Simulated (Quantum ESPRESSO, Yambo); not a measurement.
# TlCl (Pm-3m): Bethe-Salpeter spectra with Yambo, part 2 of 3

Wanted: excitons and ε₂ of TlCl (Pm-3m).

Quantum ESPRESSO 7.5 and Yambo 5.3.0; PBE and many-body steps on it, plane waves. Known limits of the many-body steps: not at the basis limit; exchange with frozen shells missing; no spin-orbit coupling; coarse k mesh; bindings not settled in the k mesh.

So far. Step 4 (Screening and self-energy, 4×4×4 mesh, 137 bands …): The gap on the mesh goes from 2.08 eV to 3.28 eV, a correction of +1.19 eV. Step 5 (Excitons): The lowest state lies at 2.870 eV, 0.406 eV under the direct gap.

The database entry behind the starting cell differs from later determinations by our own check (0.1 to 0.3 % short, probably kX units), so it need not match the best structure at ambient conditions.

**6. Levels from G0W0**

This step: Bethe-Salpeter equation on PBE with G0W0 levels, plane waves, norm-conserving pseudopotentials.

bse4.in reads:

```
optics
bss
bse
em1s
dipoles
rim_cut
RandQpts= 1000000
RandGvec= 1 RL
Chimod= "HARTREE"
BSKmod= "SEX"
BSEmod= "resonant"
BSSmod= "d"
BSENGexx= 30 Ry
BSENGBlk= 6 Ry
% BSEQptR
 1 | 1 |
%
% BSEBands
 7 | 16 |
%
% BEnRange
 0 | 7 | eV
%
% BDmRange
 0.1 | 0.1 | eV
%
BEnSteps= 141
% BLongDir
 1 | 0 | 0 |
%
% BndsRnXs
 1 | 69 |
%
NGsBlkXs= 6 Ry
% LongDrXs
 1 | 1 | 1 |
%
KfnQPdb= "E < ./gw1/ndb.QP"
WRbsWF
```

Started as:

```
> OMP_NUM_THREADS=1 mpirun -n 4 yambo -F bse4.in -J bse4,bse3_W -C bse4 > bse4.log
```

The program printed:

```text
 Yambo, version 5.3.0

 [02] CORE Variables Setup
 =========================

  [... cell, symmetries and grids as in the set-up ...]

  [02.05] Energies & Occupations
  ==============================

  [X] === General ===
  [X] Electronic Temperature                        :  0.000000  0.000000 [eV K]
  [X] Bosonic    Temperature                        :  0.000000  0.000000 [eV K]
  [X] Finite Temperature mode                       : no
  [X] El. density                                   :  0.35487E+24 [cm-3]
  [X] Fermi Level                                   :  5.404908 [eV]

  [X] === Gaps and Widths ===
  [X] Conduction Band Min                           :  2.082771 [eV]
  [X] Valence Band Max                              :  0.000000 [eV]
  [X] Filled Bands                                  :  10
  [X] Empty Bands                                   :   11  137
  [X] Direct Gap                                    :  2.082771 [eV]
  [X] Direct Gap localized at k                     :  3
  [X] Indirect Gap                                  :  2.082771 [eV]
  [X] Indirect Gap between kpts                     :  3  3
  [X] Last valence band width                       :  2.013148 [eV]
  [X] 1st conduction band width                     :  5.720034 [eV]

 [03] Transferred momenta grid and indexing
 ==========================================

 IBZ Q-points                                      :  10
 BZ  Q-points                                      :   64

 K/Q-points units:
 rlu = crystal or reduced units; cc = cartesian coordinates; iku = interal k-units

 Q [ 1]         [rlu]:  0.000000  0.000000  0.000000
 Q [ 2]         [rlu]:  0.000000  0.000000  0.250000
 Q [ 3]         [rlu]:  0.000000  0.000000 -0.500000
[...]
[K+QP] Fermi Level                                : -1.124286 [eV]

  [K+QP] === Gaps and Widths ===
  [K+QP] Conduction Band Min                        :  3.277204 [eV]
  [K+QP] Valence Band Max                           :  0.000000 [eV]
  [K+QP] Filled Bands                               :  10
  [K+QP] Empty Bands                                :   11  137
  [K+QP] Direct Gap                                 :  3.277204 [eV]
  [K+QP] Direct Gap localized at k                  :  3
  [K+QP] Indirect Gap                               :  3.277204 [eV]
  [K+QP] Indirect Gap between kpts                  :  3  3
  [K+QP] Last valence band width                    :  1.978317 [eV]
  [K+QP] 1st conduction band width                  :  6.232545 [eV]

  [coarse-grid] Minimum Bare Gap        [ev]:  2.082771
  [coarse-grid] Minimum Gap Correction  [ev]:  1.194434

  Eqp @ K [ 1]
  -14.27563 -10.42828 -10.42828 -10.18282 -10.18282 -10.18282  -5.05612  -1.56490
   -1.56486  -1.56502   9.50975   9.50975   9.33514   9.33515   9.33518  13.99003
   15.39509  15.39509  15.39509  18.24428  18.24428  18.24428  18.32126  18.32126
  Eqp @ K [ 2]
[...]
Eqp @ K [ 3]
[...]
Eqp @ K [ 8]
[...]
Eqp @ K [ 9]
[...]
-1.97841  -1.97832   3.75868   3.75871   3.75870  14.55116  14.55061  14.55105
   18.17443  18.17443  18.88903  19.03339  19.03339  19.03339  23.91643  23.91643

 [06] Dipoles
 ============

  [06.01] Setup: observables and procedures
  =========================================

  [WARNING] [r,Vnl^pseudo] included in position and velocity dipoles.

  [WARNING] In case H contains other non local terms, these are neglected

 [07] Static Dielectric Matrix
 =============================

    [08.01.05.02] Main kernel loop
    ==============================

    [08.01.05.03] Wave-Function Phases
    ==================================

    [BSE] WF phases found       :  41.89583 [o/o]

   [08.01.06] BSE solver(s) @q1
   ============================

   [08.01.07] Diago Solver @q1
   ===========================

 [11] Game Over & Game summary
```

This step gave:

| Quantity | Value |
| --- | --- |
| transitions in the window | 1536 |
| direct gap of the transition levels | 3.277 eV |
| lowest state | 2.871 eV |
| first strong exciton (over a fiftieth of the strongest listed) | 2.871 eV |
| binding of the lowest state below the direct gap | 0.4058 eV |
| Coulomb term of one mesh cell | 0.4835 eV |

The binding is 0.84 times the screened Coulomb term of one mesh cell (0.48 eV), so it is not shown settled.

The lowest state lies at 2.871 eV, 0.406 eV under the direct gap.

The ε₂ has structure finer than the step of the table below, so its rows give means over 0.25 eV, whole bins alone (the curve runs from 0 to 7 eV). Peaks (eV: height): BSE 2.850: 9.29, 3.850: 10.3, 5.250: 35.4, 6.000: 14.6; no electron-hole interaction 3.300: 7.10, 4.300: 6.56, 5.900: 18.6, 6.800: 16.6.

Field along x; broadening 0.1 eV; transition window only. Limits: finite bands, cutoff and mesh; exchange with frozen shells missing; no spin-orbit coupling; coarse k mesh; exciton not shown settled in the k mesh. The ε₂ by photon energy; means over each step:

```tsv
photon energy (eV)	BSE	no electron-hole interaction
0.25	0.0506	0.0347
0.50	0.0576	0.0385
0.75	0.0665	0.0432
1.00	0.0780	0.0489
1.25	0.0938	0.0562
1.50	0.117	0.0659
1.75	0.153	0.0793
2.00	0.217	0.0993
2.25	0.361	0.132
2.50	0.863	0.195
2.75	4.79	0.357
3.00	4.66	1.13
3.25	1.11	5.18
3.50	1.23	1.78
3.75	5.49	0.659
4.00	4.88	0.992
4.25	1.24	4.36
4.50	1.07	2.07
4.75	1.77	0.681
5.00	6.00	0.624
5.25	25.7	0.919
5.50	9.42	2.29
5.75	5.15	10.5
6.00	12.2	11.6
6.25	9.93	5.51
6.50	6.20	11.5
6.75	2.47	14.7
```

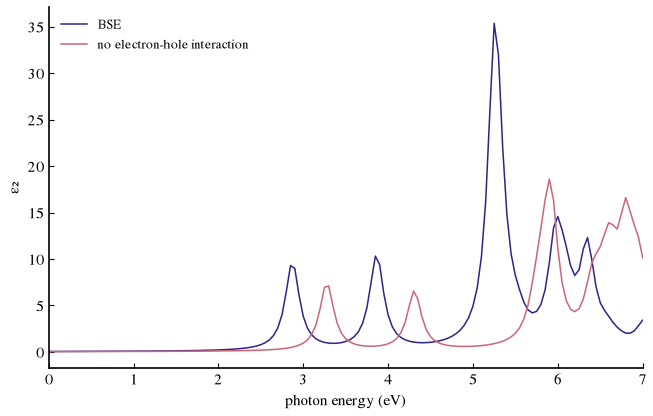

ε₂ against photon energy.

**7. Triplet (no exchange term)**

This step: Bethe-Salpeter equation on PBE with a scissors shift, plane waves, norm-conserving pseudopotentials.

bse5.in, as its differences from bse4.in of step 6:

```diff
@@ -12,3 +12,3 @@
 BSSmod= "d"
-BSENGexx= 30 Ry
+BSENGexx= 1 RL
 BSENGBlk= 6 Ry
@@ -37,3 +37,5 @@
 %
-KfnQPdb= "E < ./gw1/ndb.QP"
+% KfnQP_E
+ 1.194 | 1.0 | 1.0 |
+%
 WRbsWF
```

Started as:

```
> OMP_NUM_THREADS=1 mpirun -n 4 yambo -F bse5.in -J bse5,bse3_W -C bse5 > bse5.log
```

The program printed:

```text
 Yambo, version 5.3.0

 [02] CORE Variables Setup
 =========================

  [... cell, symmetries and grids as in the set-up ...]

  [02.05] Energies & Occupations
  ==============================

  [X] === General ===
  [X] Electronic Temperature                        :  0.000000  0.000000 [eV K]
  [X] Bosonic    Temperature                        :  0.000000  0.000000 [eV K]
  [X] Finite Temperature mode                       : no
  [X] El. density                                   :  0.35487E+24 [cm-3]
  [X] Fermi Level                                   :  5.404908 [eV]

  [X] === Gaps and Widths ===
  [X] Conduction Band Min                           :  2.082771 [eV]
  [X] Valence Band Max                              :  0.000000 [eV]
  [X] Filled Bands                                  :  10
  [X] Empty Bands                                   :   11  137
  [X] Direct Gap                                    :  2.082771 [eV]
  [X] Direct Gap localized at k                     :  3
  [X] Indirect Gap                                  :  2.082771 [eV]
  [X] Indirect Gap between kpts                     :  3  3
  [X] Last valence band width                       :  2.013148 [eV]
  [X] 1st conduction band width                     :  5.720034 [eV]

 [03] Transferred momenta grid and indexing
 ==========================================

 IBZ Q-points                                      :  10
 BZ  Q-points                                      :   64

 K/Q-points units:
 rlu = crystal or reduced units; cc = cartesian coordinates; iku = interal k-units

 Q [ 1]         [rlu]:  0.000000  0.000000  0.000000
 Q [ 2]         [rlu]:  0.000000  0.000000  0.250000
 Q [ 3]         [rlu]:  0.000000  0.000000 -0.500000
[...]
[K+QP] Fermi Level                                :  0.000000 [eV]

  [K+QP] === Gaps and Widths ===
  [K+QP] Conduction Band Min                        :  3.276771 [eV]
  [K+QP] Valence Band Max                           :  0.000000 [eV]
  [K+QP] Filled Bands                               :  10
  [K+QP] Empty Bands                                :   11  137
  [K+QP] Direct Gap                                 :  3.276771 [eV]
  [K+QP] Direct Gap localized at k                  :  3
  [K+QP] Indirect Gap                               :  3.276771 [eV]
  [K+QP] Indirect Gap between kpts                  :  3  3
  [K+QP] Last valence band width                    :  2.013148 [eV]
  [K+QP] 1st conduction band width                  :  5.720034 [eV]

  [coarse-grid] Minimum Bare Gap        [ev]:  2.082771
  [coarse-grid] Minimum Gap Correction  [ev]:  1.194000

  Eqp @ K [ 1]
  -13.77840  -9.93106  -9.93106  -9.68559  -9.68559  -9.68559  -4.55890  -1.52270
   -1.52270  -1.52270   8.99680   8.99680   9.01226   9.01226   9.01226  13.70541
   15.11047  15.11047  15.11047  17.95966  17.95966  17.95966  18.03664  18.03664
  Eqp @ K [ 2]
[...]
Eqp @ K [ 3]
[...]
Eqp @ K [ 8]
[...]
Eqp @ K [ 9]
[...]
-2.01315  -2.01315   3.73552   3.73552   3.73552  14.03568  14.03568  14.03568
   17.65906  17.65906  18.37366  18.51802  18.51802  18.51802  23.40107  23.40107

 [06] Dipoles
 ============

  [06.01] Setup: observables and procedures
  =========================================

  [WARNING] [r,Vnl^pseudo] included in position and velocity dipoles.

  [WARNING] In case H contains other non local terms, these are neglected

 [07] Static Dielectric Matrix
 =============================

    [08.01.05.02] Main kernel loop
    ==============================

    [08.01.05.03] Wave-Function Phases
    ==================================

    [BSE] WF phases found       :  41.89583 [o/o]

   [08.01.06] BSE solver(s) @q1
   ============================

   [08.01.07] Diago Solver @q1
   ===========================

 [11] Game Over & Game summary
```

The lowest triplet lies at 2.837 eV; without spin-orbit coupling triplets are dark, so no spectrum is read.

**8. Beyond Tamm-Dancoff**

bse6.in, as its differences from bse5.in of step 7:

```diff
@@ -10,5 +10,5 @@
 BSKmod= "SEX"
-BSEmod= "resonant"
+BSEmod= "coupling"
 BSSmod= "d"
-BSENGexx= 1 RL
+BSENGexx= 30 Ry
 BSENGBlk= 6 Ry
```

Started as:

```
> OMP_NUM_THREADS=1 mpirun -n 4 yambo -F bse6.in -J bse6,bse3_W -C bse6 > bse6.log
```

The program printed:

```text
 Yambo, version 5.3.0

 [02] CORE Variables Setup
 =========================

  [... cell, symmetries and grids as in the set-up ...]

  [02.05] Energies & Occupations
  ==============================

  [X] === General ===
  [X] Electronic Temperature                        :  0.000000  0.000000 [eV K]
  [X] Bosonic    Temperature                        :  0.000000  0.000000 [eV K]
  [X] Finite Temperature mode                       : no
  [X] El. density                                   :  0.35487E+24 [cm-3]
[...]
=========================================

  [WARNING] [r,Vnl^pseudo] included in position and velocity dipoles.

  [WARNING] In case H contains other non local terms, these are neglected

 [07] Static Dielectric Matrix
 =============================

    [08.01.05.02] Main kernel loop
    ==============================

    [08.01.05.03] Wave-Function Phases
    ==================================

    [BSE] WF phases found       :  41.89583 [o/o]

   [08.01.06] BSE solver(s) @q1
   ============================

   [08.01.07] Diago Solver @q1
   ===========================

   [WARNING] Parallel non-herm diag not yet implemented. Switching to LK

 [11] Game Over & Game summary
```

Numbers from this step:

| Property | Result |
| --- | --- |
| transitions in the window | 1536 |
| direct gap of the transition levels | 3.277 eV |
| lowest state | 2.866 eV |
| first strong exciton (over a fiftieth of the strongest listed) | 2.866 eV |
| binding of the lowest state below the direct gap | 0.4103 eV |
| Coulomb term of one mesh cell | 0.4835 eV |

The binding is 0.85 times the screened Coulomb term of one mesh cell (0.48 eV), so it is not shown settled.

The lowest state lies at 2.866 eV, 0.410 eV under the direct gap.

**9. Finite momentum (q 2)**

bse7.in reads:

```
optics
bss
bse
em1s
dipoles
rim_cut
RandQpts= 1000000
RandGvec= 1 RL
Chimod= "HARTREE"
BSKmod= "SEX"
BSEmod= "resonant"
BSSmod= "d"
BSENGexx= 30 Ry
BSENGBlk= 6 Ry
% BSEQptR
 2 | 2 |
%
% BSEBands
 8 | 16 |
%
% BEnRange
 0 | 6 | eV
%
% BDmRange
 0.1 | 0.1 | eV
%
BEnSteps= 121
% BLongDir
 1 | 0 | 0 |
%
% BndsRnXs
 1 | 69 |
%
NGsBlkXs= 6 Ry
% LongDrXs
 1 | 1 | 1 |
%
% KfnQP_E
 1.194 | 1.0 | 1.0 |
%
WRbsWF
```

Started as:

```
> OMP_NUM_THREADS=1 mpirun -n 4 yambo -F bse7.in -J bse7,bse3_W -C bse7 > bse7.log
```

The program printed:

```text
 Yambo, version 5.3.0

 [02] CORE Variables Setup
 =========================

  [... cell, symmetries and grids as in the set-up ...]

  [02.05] Energies & Occupations
  ==============================

  [X] === General ===
  [X] Electronic Temperature                        :  0.000000  0.000000 [eV K]
  [X] Bosonic    Temperature                        :  0.000000  0.000000 [eV K]
  [X] Finite Temperature mode                       : no
  [X] El. density                                   :  0.35487E+24 [cm-3]
[...]
[06] Dipoles
 ============

  [06.01] Setup: observables and procedures
  =========================================

  [WARNING] [r,Vnl^pseudo] included in position and velocity dipoles.

  [WARNING] In case H contains other non local terms, these are neglected

 [07] Static Dielectric Matrix
 =============================

    [08.01.05.02] Main kernel loop
    ==============================

    [08.01.05.03] Wave-Function Phases
    ==================================

    [BSE] WF phases found       :  39.74537 [o/o]

   [08.01.06] BSE solver(s) @q2
   ============================

   [08.01.07] Diago Solver @q2
   ===========================

 [11] Game Over & Game summary
```

This step gave:

```
transitions in the window                                      : 1152
lowest state                                                   : 3.867 eV
first strong exciton (over a fiftieth of the strongest listed) : 3.877 eV
```

The lowest state lies at 3.867 eV.

The ε₂ has structure finer than the step of the table below, so its rows give means over 0.5 eV, whole bins alone (the curve runs from 0 to 6 eV). Peaks (eV: height): BSE 3.90: 2.94, 4.75: 10.2, 5.00: 10.7, 5.65: 16.1; no electron-hole interaction 4.30: 1.13, 5.15: 3.73, 5.55: 6.05.

Longitudinal response along q; broadening 0.1 eV; transition window only; momentum transfer q number 2. Limits: finite bands, cutoff and mesh; exchange with frozen shells missing; no spin-orbit coupling; coarse k mesh; exciton not shown settled in the k mesh. ε₂ against photon energy; means over each step:

```tsv
photon energy (eV)	BSE	no electron-hole interaction
0.5	0.0295	0.0207
1.0	0.0366	0.0246
1.5	0.0468	0.0298
2.0	0.0626	0.0371
2.5	0.0899	0.0478
3.0	0.149	0.0653
3.5	0.469	0.100
4.0	1.63	0.319
4.5	3.59	0.601
5.0	8.32	1.78
5.5	10.0	4.22
```

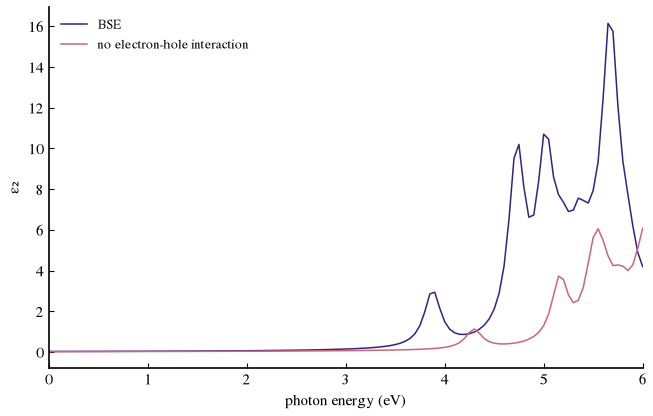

ε₂, plotted against photon energy.

**10. Finite momentum (q 3)**

bse8.in, as its differences from bse7.in of step 9:

```diff
@@ -15,3 +15,3 @@
 % BSEQptR
- 2 | 2 |
+ 3 | 3 |
 %
```

Started as:

```
> OMP_NUM_THREADS=1 mpirun -n 4 yambo -F bse8.in -J bse8,bse3_W -C bse8 > bse8.log
```

The program printed:

```text
 Yambo, version 5.3.0

 [02] CORE Variables Setup
 =========================

  [... cell, symmetries and grids as in the set-up ...]

  [02.05] Energies & Occupations
  ==============================

  [X] === General ===
  [X] Electronic Temperature                        :  0.000000  0.000000 [eV K]
  [X] Bosonic    Temperature                        :  0.000000  0.000000 [eV K]
  [X] Finite Temperature mode                       : no
  [X] El. density                                   :  0.35487E+24 [cm-3]
[...]
[06] Dipoles
 ============

  [06.01] Setup: observables and procedures
  =========================================

  [WARNING] [r,Vnl^pseudo] included in position and velocity dipoles.

  [WARNING] In case H contains other non local terms, these are neglected

 [07] Static Dielectric Matrix
 =============================

    [08.01.05.02] Main kernel loop
    ==============================

    [08.01.05.03] Wave-Function Phases
    ==================================

    [BSE] WF phases found       :  39.74537 [o/o]

   [08.01.06] BSE solver(s) @q3
   ============================

   [08.01.07] Diago Solver @q3
   ===========================

 [11] Game Over & Game summary
```

This step gave:

- transitions in the window: 1152
- lowest state: 3.894 eV
- first strong exciton (over a fiftieth of the strongest listed): 4.381 eV

The lowest state lies at 3.894 eV.

**11. RPA with local fields (no direct term)**

bse9.in reads:

```
optics
bss
bse
em1s
dipoles
rim_cut
RandQpts= 1000000
RandGvec= 1 RL
Chimod= "HARTREE"
BSKmod= "HARTREE"
BSEmod= "resonant"
BSSmod= "h"
BSENGexx= 30 Ry
BSENGBlk= 6 Ry
% BSEQptR
 1 | 1 |
%
% BSEBands
 7 | 16 |
%
% BEnRange
 0 | 8 | eV
%
% BDmRange
 0.1 | 0.1 | eV
%
BEnSteps= 161
% BLongDir
 1 | 0 | 0 |
%
% BndsRnXs
 1 | 69 |
%
NGsBlkXs= 6 Ry
% LongDrXs
 1 | 1 | 1 |
%
% KfnQP_E
 1.194 | 1.0 | 1.0 |
%
BSHayTrs= -0.02
```

Started as:

```
> OMP_NUM_THREADS=1 mpirun -n 4 yambo -F bse9.in -J bse9,bse3_W -C bse9 > bse9.log
```

The program printed:

```text
 Yambo, version 5.3.0

 [02] CORE Variables Setup
 =========================

  [... cell, symmetries and grids as in the set-up ...]

  [02.05] Energies & Occupations
  ==============================

  [X] === General ===
  [X] Electronic Temperature                        :  0.000000  0.000000 [eV K]
  [X] Bosonic    Temperature                        :  0.000000  0.000000 [eV K]
  [X] Finite Temperature mode                       : no
  [X] El. density                                   :  0.35487E+24 [cm-3]
[...]
=========================================================================

  Accuracy (requested)      : -0.020000 [o/o]

  [WARNING] [EPS_extend] Possible inaccuracy in the EPS prolungation

  [WARNING] [EPS_extend] Possible inaccuracy in the EPS prolungation

  [WARNING] [EPS_extend] Possible inaccuracy in the EPS prolungation

  [WARNING] [EPS_extend] Possible inaccuracy in the EPS prolungation

  [WARNING] [EPS_extend] Possible inaccuracy in the EPS prolungation

  [WARNING] [EPS_extend] Possible inaccuracy in the EPS prolungation

  [WARNING] [EPS_extend] Possible inaccuracy in the EPS prolungation
  Iterations                :   73

 [11] Game Over & Game summary
```

This step gave:

* transitions in the window: 1536
* direct gap of the transition levels: 3.277 eV

[end of part 2 of 3]

[Paths, hosts, dates, memory and timing lines, banners, echoed tables and standing remarks are left out of the program output.]

[Logs are printed without paths, hosts, clocks, repeated set-up lines and the standing remarks that a program may print on its own settings, such as how far it seeks lower states.]

[Runs of the session that timed out or met a known fault of the program may be left out.]

[Hosts, paths, dates, database ids (printed as entryN), source tags and the programs' standing remarks are cut or masked in the printed files.]
